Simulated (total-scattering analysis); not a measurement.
# Diamond-type Si on heating

512 atoms of diamond-type Si were heated step by step at zero pressure. The method: classical molecular dynamics, Tersoff potential (Tersoff, Phys. Rev. B 39, 5566 (1989)). Each point is an average over 5.2 ps; the energy holds the mean potential energy and 3/2 kT of motion. The run at 3560 K is left out, neither a sound crystal nor a full liquid.

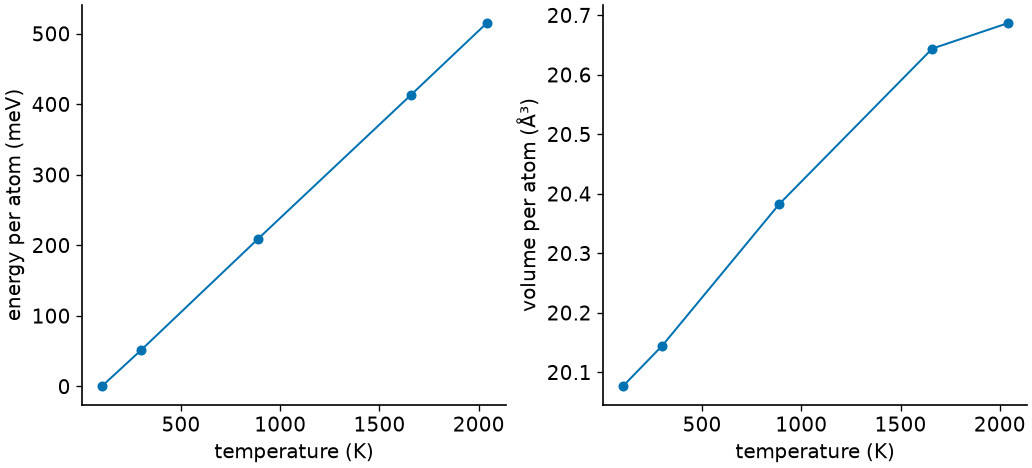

In the crystal the energy rises in a nearly straight line. Up to 890 K its slope is 3.09 k per atom (k is Boltzmann's constant). Classical mechanics gives 3 k for atoms on harmonic springs, half in motion and half in the springs: the rule of Dulong and Petit. Quantum effects, which this run leaves out, would lower it at low temperature. The volume per atom grows with it. A straight line up to 890 K means a linear expansion coefficient of 6.5 × 10⁻⁶ per K (a third of the relative slope of the volume). That is this potential's value, not a measured one. None of the runs shown melted in its few picoseconds. A small perfect crystal without a surface can be heated well beyond its melting point before it melts.

| T (K) | state | energy from the first point (meV/atom) | volume (Å³/atom) |
| --- | --- | --- | --- |
| 100 | crystal | 0.0 | 20.076 |
| 300 | crystal | 51.9 | 20.145 |
| 890 | crystal | 209.7 | 20.383 |
| 1660 | crystal | 413.6 | 20.644 |
| 2040 | crystal | 515.0 | 20.687 |

Values given without a source come from calculations.

Run time: 28 s on 1 thread of AMD EPYC 9R45 (Zen 5), shared host (LAMMPS, dynamics of 58005 steps in all, Si, 512 atoms).
